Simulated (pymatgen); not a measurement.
# TiN₂H₈F₆: X-ray and neutron lines compared

TiN₂H₈F₆, monoclinic, space group C2/m (No. 12); a = 9.932 Å, b = 5.740 Å, c = 4.760 Å and β = 90.4° (computed by DFT). Both patterns were computed from this one structure by kinematic theory, for X-rays of 0.8647 Å and neutrons of 2.52 Å (nuclear scattering alone). The axis Q = 4π sin θ/λ doesn’t depend on the wavelength, so lines of the same planes stand at the same place.

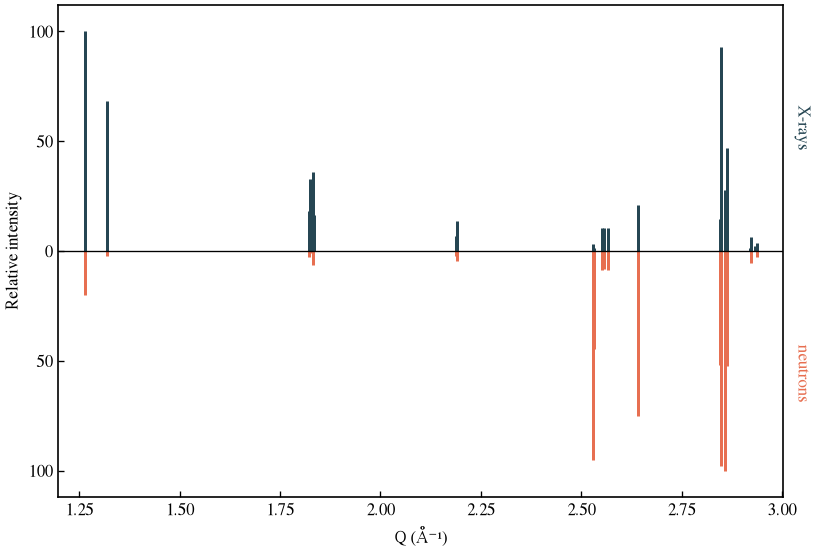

In the range that both cover, (110) (d = 4.970 Å) is the strongest line with X-rays and (221) (d = 2.199 Å) with neutrons. (220) goes from 3 % with X-rays to 95 % with neutrons. (110) goes from 100 % with X-rays to 20 % with neutrons. X-rays scatter from electrons, so Ti with 22 of them outweighs H with 1, and the atoms' scattering falls off towards high Q. Neutrons scatter from nuclei, without such a fall-off, and with scattering lengths that have nothing to do with the number of electrons: −3.4 fm for Ti, 5.7 fm for F, 9.4 fm for N and −3.7 fm for H. The negative sign of Ti and H means a phase opposite to that of the other nuclei. The X-ray pattern was computed with the atoms at rest, the neutron pattern with B factors of 1.3 to 2.6 Å². Both patterns are scaled to their strongest line in the range shown; lines under about 0.5 % are missing. Whether TiN₂H₈F₆ takes this structure at room conditions isn't tested here.

Wall times of the underlying runs (pymatgen, TiH8N2F6), all on 1 thread of Arm Neoverse V1, shared host:

| run | wall time |
| --- | --- |
| X-ray powder pattern | 1.4 s |
| neutron powder pattern | 1.4 s |
